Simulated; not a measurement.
**Preparing Si3N4 (P6_3/m) as a host crystal**

Aim: the runs on the perfect crystal Si3N4 (P6_3/m) that a defect calculation needs first.

Method: plane-wave PAW DFT, PBEsol; relaxation of the host's cell and atoms; PAW set soft_1, in the first sound run; inputs show where later runs differ.

### 1. Set-up

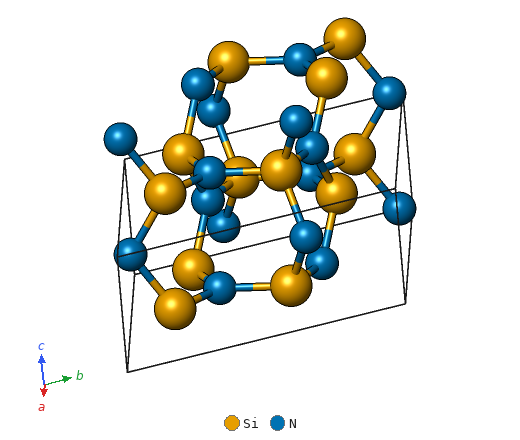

The starting structure, seen slightly off an axis (silicon orange, nitrogen blue). 1×1×2 cells are drawn.

Structure file:

```
Si N
1.0
     7.60454    0.00000    0.00000
    -3.80227    6.58573    0.00000
     0.00000    0.00000    2.90520
Si N
6 8
Cartesian
  -1.3794 5.4329 2.1789
  2.2099 1.5218 0.7263
  4.0154 3.9110 0.7263
  -0.2131 2.6747 2.1789
  1.5924 5.0639 2.1789
  5.1817 1.1528 0.7263
  0.0000 4.3905 2.1789
  3.8023 2.1952 0.7263
  4.8233 4.4115 2.1789
  -1.4088 6.3828 0.7263
  2.4298 4.6144 0.7263
  1.3725 1.9714 2.1789
  -1.0210 2.1743 0.7263
  5.2111 0.2029 2.1789
```

### 2. Host cell relaxation

Lattice and positions are set free, within the symmetry that the program keeps.

cell/input.yaml

```yaml
crystal:
  lattice:
    - [7.6045444, 0.0, 0.0]
    - [-3.8022722, 6.5857287, 0.0]
    - [0.0, 0.0, 2.9051991]
  atoms:
    - { symbol: Si, position: [0.23108243, 0.82494615, 0.75] }
    - { symbol: Si, position: [0.40613628, 0.23108243, 0.25] }
    - { symbol: Si, position: [0.82494615, 0.59386372, 0.25] }
    - { symbol: Si, position: [0.17505385, 0.40613628, 0.75] }
    - { symbol: Si, position: [0.59386372, 0.76891757, 0.75] }
    - { symbol: Si, position: [0.76891757, 0.17505385, 0.25] }
    - { symbol: "N", position: [0.33333333, 0.66666667, 0.75] }
    - { symbol: "N", position: [0.66666667, 0.33333333, 0.25] }
    - { symbol: "N", position: [0.96919449, 0.6698534, 0.75] }
    - { symbol: "N", position: [0.29934109, 0.96919449, 0.25] }
    - { symbol: "N", position: [0.6698534, 0.70065891, 0.25] }
    - { symbol: "N", position: [0.3301466, 0.29934109, 0.75] }
    - { symbol: "N", position: [0.03080551, 0.3301466, 0.25] }
    - { symbol: "N", position: [0.70065891, 0.03080551, 0.75] }
basis:
  ecutwfc: 420
  xc_grid: 2
hamiltonian:
  xc: pbesol
  pseudopotentials: { kind: paw, paw: { folder: soft_1 }, xc_functional: pbe }
kpoints:
  mp_grid: { grid: [4, 4, 10] }
scf:
  occupations: { method: fixed }
  max_iter: 100
relax:
  f_tol: 0.005
  max_steps: 60
  cell: {}
output:
  forces: true
  stress: true
checkpoint:
  write: "../cell.run"
  compress: false
  write_wavefunctions: false
  write_every: 100000
```

Run with:

```console
$ dft run input.yaml --threads 32 --pin off --max-ram 84787MiB --backend cuda --events-out ev --progress --plain --runs-dir out --max-vram 78GiB
```

Numbers of over 12 decimals in the logs are rounded to 6 here.

The program printed:

```text
[... repeated set-up lines and file paths are left out, and long positions are rounded to six places ...]
Engine: dft, aarch64-unknown-linux-gnu
Pseudopotentials: kind: paw
Pseudopotential: Si, paw, valence charge 4, recommended cutoff 420 eV (normal), soft_1/Si.paw
Pseudopotential: N, paw, valence charge 5, recommended cutoff 420 eV (normal), soft_1/N.paw
Functional definition: PBEsol
  exchange = pbesol_x
  correlation = pbesol_c
[...]
Crystal: 14 atoms, lattice volume = 145.497 Å³
Basis set: ecut = 420 eV, 2823 PW (Γ), exchange–correlation on 108×108×40 points (8 copies of the dense FFT grid, shifted against one another)
Bands: 46, of which v1, the nominal top of the filled ones, is band 32 counted from 1 (31 counted from 0)
Symmetry: 12 space group operations
Space group: P63/m (ITA 176), of the structure as read, at distance tolerance 5.3e-5 Å
k-points: 24 of 160
Non-local potential: Si, projectors of the file, l = 0: 2, l = 1: 2, l = 2: 1
Non-local potential: N, projectors of the file, l = 0: 2, l = 1: 2, l = 2: 1
PAW form: soft (Blöchl's): semilocal exchange-correlation on the pseudo side does not see the compensation charge
PAW frozen core: Si, regenerated for the run's functional, and the local potential with it (the file was generated under x = pbe(κ = 0.804, μ = 0.219515), c = pbe(β = 0.066725))
PAW frozen core: N, regenerated for the run's functional, and the local potential with it (the file was generated under x = pbe(κ = 0.804, μ = 0.219515), c = pbe(β = 0.066725))
PAW one-centre angular grid: Si, 110 points (default); XC on 64 Gauss nodes
PAW one-centre angular grid: N, 110 points (default); XC on 64 Gauss nodes
Initial density: superposition of atomic densities (chi_scale 0.1, normalization cell, long waves kept (reshape's long-wave potential 0.01 eV rms))
Initial wavefunctions: pseudopotential atomic-orbital guess
[...]
Functional: x = pbesol(κ = 0.804, μ = 0.123457), c = pbesol(β = 0.046)
SCF iter   1: F=—  HF=-6784.548045 eV  |Δ(HF+E_count)|=         —  Δρ=1.49e-1  dr2=3.37e1  Hψ=4533
preconditioner: auto → Resta (q_TF=auto, 2.379 Å⁻¹)  ε∞=3.5  [insulator: Δε(μ)=5.926 eV  Ē_g=15.452 eV  n_scr=32 (ndim 8)  ℏωp=24.6 eV  f_vac=0.009  ε∞_Penn≈3.5]
SCF iter   2: F=—  HF=-6774.241996 eV  |Δ(HF+E_count)|=    1.03e1  Δρ=4.86e-2  dr2=1.98e0  Hψ=2830
SCF iter   3: F=—  HF=-6773.872337 eV  |Δ(HF+E_count)|=   3.70e-1  Δρ=2.37e-2  dr2=4.50e-1  Hψ=1104
automatic band count: iteration 3 solves 38 bands in place of 46: the levels show a gap, and the empty bands left out lie too high to hold charge; the band table lists the bands solved (type scf.n_extra_bands for more)
[...]
automatic band count: iteration 4 solves 37 bands in place of 38: the levels show a gap, and the empty bands left out lie too high to hold charge; the band table lists the bands solved (type scf.n_extra_bands for more)
[...]
SCF 1 converged in 9 iterations: F = -6773.809906 eV  dr2 = 1.21e-8
  greatest PAW one-centre occupation: 0.791 electrons in one spin orbital (limit 2), on the N atom at site 7 (counted from 0), in its partial waves of l = 0
relax step   1: F+E_penalty+E_count = -6773.80990614 eV  Δ(F+E_penalty+E_count) = +0.000e0 eV  max|allowed force component| = 5.151e-2 eV/Å  Δτ_max = 0.0000 Å  P = +1.943 GPa  Ω = 145.497 Å³  (9 SCF iters, dr2 threshold 1.00e-7 eV, accepted)
[... the SCF cycles and remarks between the steps are left out from here to the last step ...]
relax step   2: F+E_penalty+E_count = -6773.81504326 eV  Δ(F+E_penalty+E_count) = -5.137e-3 eV  max|allowed force component| = 3.928e-2 eV/Å  Δτ_max = 0.0040 Å  P = +0.982 GPa  Ω = 145.998 Å³  energy of the carried Pulay correction = -8.428e-4 eV  (5 SCF iters, dr2 threshold 1.40e-6 eV, accepted)
relax step   3: F+E_penalty+E_count = -6773.81642139 eV  Δ(F+E_penalty+E_count) = -1.378e-3 eV  max|allowed force component| = 1.267e-2 eV/Å  Δτ_max = 0.0047 Å  P = -0.008 GPa  Ω = 146.522 Å³  energy of the carried Pulay correction = -1.722e-3 eV  (5 SCF iters, dr2 threshold 1.40e-6 eV, accepted)
relax step   4: F+E_penalty+E_count = -6773.81645109 eV  Δ(F+E_penalty+E_count) = -2.970e-5 eV  max|allowed force component| = 5.990e-3 eV/Å  Δτ_max = 0.0011 Å  P = -0.005 GPa  Ω = 146.513 Å³  energy of the carried Pulay correction = -1.705e-3 eV  (5 SCF iters, dr2 threshold 1.00e-8 eV, accepted)
relax step   5: F+E_penalty+E_count = -6773.81645751 eV  Δ(F+E_penalty+E_count) = -6.428e-6 eV  max|allowed force component| = 2.485e-3 eV/Å  Δτ_max = 0.0004 Å  P = -0.002 GPa  Ω = 146.514 Å³  energy of the carried Pulay correction = -1.708e-3 eV  (5 SCF iters, dr2 threshold 2.24e-9 eV, accepted)
[...]
iter 1 solved again at ethr=5.79e-8 eV; its pass at ethr=3.10e-3 eV (dr2=3.71e-5 eV) is discarded
SCF iter   1: F=—  HF=-6773.818312 eV  |Δ(HF+E_count)|=         —  Δρ=8.94e-5  dr2=3.88e-7  Hψ=7750
[...]
SCF iter   2: F=—  HF=-6773.818253 eV  |Δ(HF+E_count)|=   5.87e-5  Δρ=4.51e-5  dr2=9.63e-8  Hψ=1680
SCF iter   3: F=—  HF=-6773.818275 eV  |Δ(HF+E_count)|=   2.16e-5  Δρ=6.02e-6  dr2=5.80e-9  Hψ=1601
SCF iter   4: F=-6773.818275 eV  HF=-6773.818275 eV  |Δ(HF+E_count)|=   3.31e-7  Δρ=3.71e-7  dr2=1.28e-10  Hψ=8437
SCF 6 converged in 4 iterations: F = -6773.818275 eV  dr2 = 1.28e-10
relax step   6: F+E_penalty+E_count = -6773.81827509 eV  Δ(F+E_penalty+E_count) = -1.818e-3 eV  max|allowed force component| = 2.467e-3 eV/Å  Δτ_max = 0.0000 Å  P = +0.020 GPa  Ω = 146.514 Å³  stress off target by 2.32e-2 GPa  SCF on the basis re-selected at this cell (its energy is not comparable with the rows above)  (4 SCF iters)
basis re-selected at this cell: Δ(F+E_penalty+E_count) = -1.818e-3 eV, ΔP = +0.022 GPa vs the last step (what re-selecting the basis moved, of the pressure what is left beyond the Pulay correction that the steps carried, after the strain that the cell walked [...]
SCF converged after 4 iterations
Free energy (F): -6773.818275 eV
Harris-Foulkes:  -6773.818275 eV  (|F-HF|=2.84e-10)
Internal energy: -6773.818275 eV  (E = F + TS)
E sigma→0 (E₀):  -6773.818275 eV
Fermi energy:    8.111579 eV
--- Per-component energies (eV) ---
  E_band       = 53.390545
  E_kinetic    = 1327.887674
  E_local      = -2027.523382  (includes V_loc(G=0)·N_el)
  E_nonlocal   = 407.838472
  E_hartree    = 713.139831
  E_xc         = -819.336435
  E_vxc        = -903.532931  (∫ρ·V_xc dr)
  E_paw        = -3977.230283  (= ΣΔE_a)
  E_vpaw       = -177.566213  (= ΣTr[D̂ρ^β])
  E_aug_tail   = 0.007170  (compensation charges beyond the density's cutoff)
  E_ewald      = -2399.015477
  E_core_change = 0.414155  (= ΣΔE_core)
  E_smearing   = -0.000000  (= −TS)
  E_closure    = -0.000000  (closes the sum)
  Σ components = -6773.818275   (vs F -6773.818275, Δ=0.00e0)
--- Forces (eV/Å), atoms counted from 1 ---
  atom   1  Si    -0.00209862     0.00129921     0.00000000
  atom   2  Si    -0.00217445    -0.00116785     0.00000000
  atom   3  Si     0.00007584     0.00246706     0.00000000
  atom   4  Si    -0.00007584    -0.00246706     0.00000000
  atom   5  Si     0.00217445     0.00116785     0.00000000
  atom   6  Si     0.00209862    -0.00129921     0.00000000
  [... 8 more lines of this table ...]
  max |Σ_I F_I| component: 2.82e-18 eV/Å
--- Stress (GPa, compression-positive) ---
        0.018658       0.000001       0.000000
       -0.000001       0.018658       0.000000
        0.000000       0.000000       0.023197
  P = ⅓ Tr σ = 0.0202 GPa (0.202 kbar)
--- Band table (eV; the first three rows and the last of 24) ---
  k-point 0: bands = ["-10.0474", "-8.5703", "-8.5703", "-7.9519", "-7.8076", "-7.8076", "-6.5523", "-6.2332", "0.0258", "0.0258", "0.1154", [... rest cut ...]
  k-point 1: bands = ["-9.9266", "-8.4612", "-8.4612", "-7.8667", "-7.7127", "-7.7127", "-6.5029", "-6.2131", "0.0460", "0.0460", "0.1935", [... rest cut ...]
--- Relaxed structure (5 steps of the walk, 5 accepted, 1 SCFs on fresh bases) ---
  F+E_penalty+E_count = -6773.81827509 eV   max|allowed force component| = 2.467e-3 eV/Å   (the final SCF, on the basis selected at the relaxed cell)
  cell:  # Å, volume = 146.5142 Å³
    - [7.624456, -4.638241545398294e-19, 0.0]
    - [-3.812228, 6.602972, 0.0]
    - [0.0, 0.0, 2.910256]
  atoms:
    - { symbol: Si, position: [0.232446, 0.826056, 0.750000] }
    - { symbol: Si, position: [0.406390, 0.232446, 0.25] }
    - { symbol: Si, position: [0.826056, 0.593610, 0.25] }
    - { symbol: Si, position: [0.173944, 0.406390, 0.750000] }
    - { symbol: Si, position: [0.593610, 0.767554, 0.750000] }
    - { symbol: Si, position: [0.767554, 0.173944, 0.25] }
  [... 8 more lines of this table ...]
```

Elapsed: 3.2 s, on 1 × NVIDIA GB200 with 32 threads of Arm Neoverse V2, shared host; peak memory 0.98 GiB; 11 s of CPU time.

The steps of the relaxation:

| step | energy less that of the first step (eV) | largest force component (eV/Å) | pressure (GPa) | volume (Å³) |
| --- | --- | --- | --- | --- |
| 1 | 0.0000 | 0.0515 | 1.94 | 145.50 |
| 2 | -0.0051 | 0.0393 | 0.98 | 146.00 |
| 3 | -0.0065 | 0.0127 | -0.01 | 146.52 |
| 4 | -0.0065 | 0.0060 | -0.01 | 146.51 |
| 5 | -0.0066 | 0.0025 | 0.00 | 146.51 |
| 6* | -0.0084 | 0.0025 | 0.02 | 146.51 |

Relaxation steps marked * repeat the geometry before them on a plane-wave basis chosen anew for their cell, so energy and pressure can jump there.

Forces are held to the 12 operations that the run works with; a distortion that breaks them can't arise in this run.

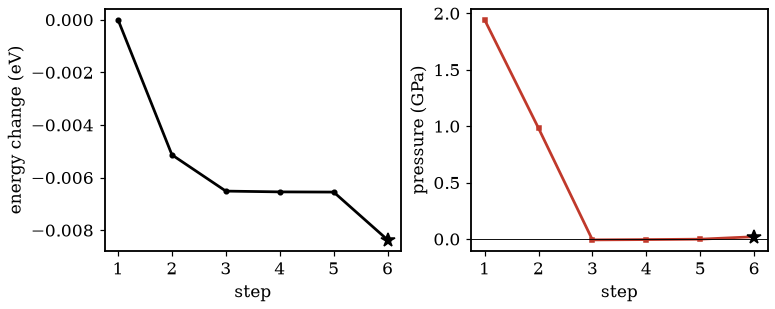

Energy and pressure along the relaxation. Stars mark steps on a basis chosen anew.

| conventional cell, symmetrised | before | after | change |
| --- | --- | --- | --- |
| a (Å) | 7.605 | 7.624 | +0.3 % |
| b (Å) | 7.605 | 7.624 | +0.3 % |
| c (Å) | 2.905 | 2.910 | +0.2 % |
| volume (Å³/atom) | 10.39 | 10.47 | +0.7 % |

Final coordinates:

```
Si N
1.0
     7.62446    0.00000    0.00000
    -3.81223    6.60297    0.00000
     0.00000    0.00000    2.91026
Si N
6 8
Direct
  0.23245 0.82606 0.75000
  0.40639 0.23245 0.25000
  0.82606 0.59361 0.25000
  0.17394 0.40639 0.75000
  0.59361 0.76755 0.75000
  0.76755 0.17394 0.25000
  0.33333 0.66667 0.75000
  0.66667 0.33333 0.25000
  0.97038 0.66999 0.75000
  0.30039 0.97038 0.25000
  0.66999 0.69961 0.25000
  0.33001 0.30039 0.75000
  0.02962 0.33001 0.25000
  0.69961 0.02962 0.75000
```

This step gave:

* pressure: 0.02017 GPa

The relaxation ends with a largest force component of 0.0025 eV/Å and a pressure of 0.02 GPa.

### 3. Dielectric tensors of the host

The response to a uniform electric field gives the electronic dielectric tensor.

This step: plane-wave PAW DFPT, PBEsol; dielectric tensors, Born charges and zone-centre modes of the host; PAW set soft_1.

eps/input.yaml

```yaml
crystal:
  lattice:
    - [7.62445581, 0.0, 0.0]
    - [-3.812227905, 6.6029724215, 0.0]
    - [0.0, 0.0, 2.9102563488]
  atoms:
    - { symbol: Si, position: [0.232445565, 0.8260559962, 0.75] }
    - { symbol: Si, position: [0.4063895688, 0.232445565, 0.25] }
    - { symbol: Si, position: [0.8260559962, 0.5936104312, 0.25] }
    - { symbol: Si, position: [0.1739440038, 0.4063895688, 0.75] }
    - { symbol: Si, position: [0.5936104312, 0.767554435, 0.75] }
    - { symbol: Si, position: [0.767554435, 0.1739440038, 0.25] }
    - { symbol: "N", position: [0.3333333333, 0.6666666667, 0.75] }
    - { symbol: "N", position: [0.6666666667, 0.3333333333, 0.25] }
    - { symbol: "N", position: [0.9703841729, 0.6699911592, 0.75] }
    - { symbol: "N", position: [0.3003930137, 0.9703841729, 0.25] }
    - { symbol: "N", position: [0.6699911592, 0.6996069863, 0.25] }
    - { symbol: "N", position: [0.3300088408, 0.3003930137, 0.75] }
    - { symbol: "N", position: [0.0296158271, 0.3300088408, 0.25] }
    - { symbol: "N", position: [0.6996069863, 0.0296158271, 0.75] }
basis:
  ecutwfc: 420
hamiltonian:
  xc: pbesol
  pseudopotentials: { kind: paw, paw: { folder: soft_1 }, xc_functional: pbe }
kpoints:
  mp_grid: { grid: [4, 4, 8] }
scf:
  occupations: { method: fixed }
  max_iter: 100
phonons:
  method: dfpt
  dielectric: true
  rigid_motions: translations
```

The program printed:

```text
[...]
Crystal: 14 atoms, lattice volume = 146.514 Å³
Basis set: ecut = 420 eV, 2859 PW (Γ), exchange–correlation on 108×108×40 points (8 copies of the dense FFT grid, shifted against one another)
Bands: 46, of which v1, the nominal top of the filled ones, is band 32 counted from 1 (31 counted from 0)
Symmetry: 12 space group operations
k-points: 68 of 128 (irreducible under 1 space group operation, time reversal used)
[...]
SCF iter   1: F=—  HF=-6784.394880 eV  |Δ(HF+E_count)|=         —  Δρ=1.47e-1  dr2=3.34e1  Hψ=12607
[...]
SCF iter   2: F=—  HF=-6774.236866 eV  |Δ(HF+E_count)|=    1.02e1  Δρ=4.83e-2  dr2=1.94e0  Hψ=8428
[...]
SCF iter  11: F=-6773.818103 eV  HF=-6773.818103 eV  |Δ(HF+E_count)|=  1.79e-10  Δρ=8.81e-8  dr2=9.72e-12  Hψ=25642
SCF 1 converged in 11 iterations: F = -6773.818103 eV  dr2 = 9.72e-12
[...]
the response reads at least the filled bands of the reference SCF and the lowest empty band at each k-point, and that SCF's band table does not vouch for those bands. The notice of the band table in this run's record says why
[...]
NSCF: frozen V_eff on 1 k-points
[...]
NSCF: frozen V_eff on 20 k-points, pencils in batches of 32, up to order 184
[...]
DFPT response loops at q = (0, 0, 0) (fractional): preconditioner auto → Resta (q_TF=auto, 2.377 Å⁻¹)  ε∞=3.8 (no band partly filled); β = 1.00, the filter's whole step (`scf.mixing.beta` (0.50) is not read by the response loops at its default; [...]
[...]
DFPT response loops at Γ: preconditioner auto → Resta (q_TF=auto, 2.377 Å⁻¹)  ε∞=3.8 (no band partly filled); β = 1.00, the filter's whole step (`scf.mixing.beta` (0.50) is not read by the response loops at its default; [...]
── the response to a field inside a basis, on 4×4×8 k-points: an SCF that follows is theirs, and a resumed run solves both again ──
[...]
Bands: 33, of which v1, the nominal top of the filled ones, is band 32 counted from 1 (31 counted from 0)
k-points: 32 of 128 (irreducible under 4 space group operations)
[...]
Eigensolver: Dense (32 Hₖ)
SCF iter   1: F=—  HF=-6773.499624 eV  |Δ(HF+E_count)|=         —  Δρ=5.37e-4  dr2=1.39e-4
[...]
SCF 1 converged in 5 iterations: F = -6773.499704 eV  dr2 = 5.43e-8
[...]
SCF converged after 11 iterations
[...]
0.06223   -3.17079    0.00000
         0.00000    0.00000   -2.82982
  Z* charge neutrality: 2.481e-2 e pre-enforcement
  solved inside a basis spanned on kpoints, on 4×4×8 k-points, its susceptibility summed on 6×6×12: ε∞ is read to err by 2.7e-2, Z* by 2.0e-2 e (field_mesh: kpoints solves on kpoints); Z* is corrected for what the basis lacks
  optical modes at Γ without the LO–TO term, one row a degenerate level:
      ω (cm⁻¹)  modes    IR ((D/Å)²/amu)
        174.04      2             0.0000
        195.03      1             0.0000
        216.43      2             0.0000
        234.72      1             0.0000
        258.48      1             0.0000
        292.82      2             0.0000
        348.08      1             8.7250
        386.54      1             0.0000
        406.14      2            28.0050
        428.63      2             0.0000
        441.85      1             0.0000
        540.01      1             0.0000
        548.86      2            19.1327
        601.08      2             0.0000
        638.74      1             0.0000
        708.00      1             0.0000
        841.10      1           137.3731
        850.83      2             0.0000
        854.56      2             0.0000
        868.54      1             0.0000
        879.18      2           236.2456
        911.03      2             0.0000
        921.56      1             0.0000
       1009.88      2            10.1059
       1020.93      2             0.0000
       1040.60      1             0.0000
  optical modes at Γ + LO–TO along q̂ = [1.0000, 0.0000, 0.0000]:
      ω (cm⁻¹)  modes    IR ((D/Å)²/amu)
        174.04      2             0.0000
        195.03      1             0.0000
        216.43      2             0.0000
        234.72      1             0.0000
        258.48      1             0.0000
        292.82      2             0.0000
        348.08      1             8.7250
        386.54      1             0.0000
        406.14      1            14.0025
        428.63      2             0.0000
        434.46      1             3.3684
        441.85      1             0.0000
[...]
optical modes at Γ + LO–TO along q̂ = [0.0000, 1.0000, 0.0000]:
      ω (cm⁻¹)  modes    IR ((D/Å)²/amu)
[...]
optical modes at Γ + LO–TO along q̂ = [0.0000, 0.0000, 1.0000]:
      ω (cm⁻¹)  modes    IR ((D/Å)²/amu)
[...]
638.74      1             0.0000
        708.00      1             0.0000
        850.83      2             0.0000
        854.56      2             0.0000
        868.54      1             0.0000
        879.18      2           236.2456
        911.03      2             0.0000
        921.56      1             0.0000
       1009.88      2            10.1059
       1020.93      2             0.0000
       1040.60      1             0.0000
       1085.29      1           143.4456
```

It took 12 s on 1 × NVIDIA GB200 with 32 threads; peak memory 2.6 GiB; 92 s of CPU time.

The column dr2 measures how far the density is from self-consistency, as an energy; F and HF (Harris–Foulkes) agree once it is small.

Electronic dielectric tensor:

```
4.29 0.00 0.00
0.00 4.29 0.00
0.00 0.00 4.37
```

Static dielectric tensor:

```
8.29 0.00 0.00
0.00 8.29 0.00
0.00 0.00 8.25
```

The principal values of the electronic dielectric tensor are 4.29, 4.29 and 4.37. The principal values of the static dielectric tensor are 8.25, 8.29 and 8.29.

(Part 1 of 3 ends here.)

[Logs are printed without paths, hosts, clocks, repeated set-up lines and the standing remarks that a program may print on its own settings, such as how far it seeks lower states.]

[Hosts, paths, dates, database ids (printed as entryN), source tags and the programs' standing remarks are cut or masked in the printed files.]

[Runs of the host that timed out are not shown.]

[For some hosts the program warned that the k-mesh of the response run may be too coarse for force constants and the static dielectric constant; such warnings are not always shown.]
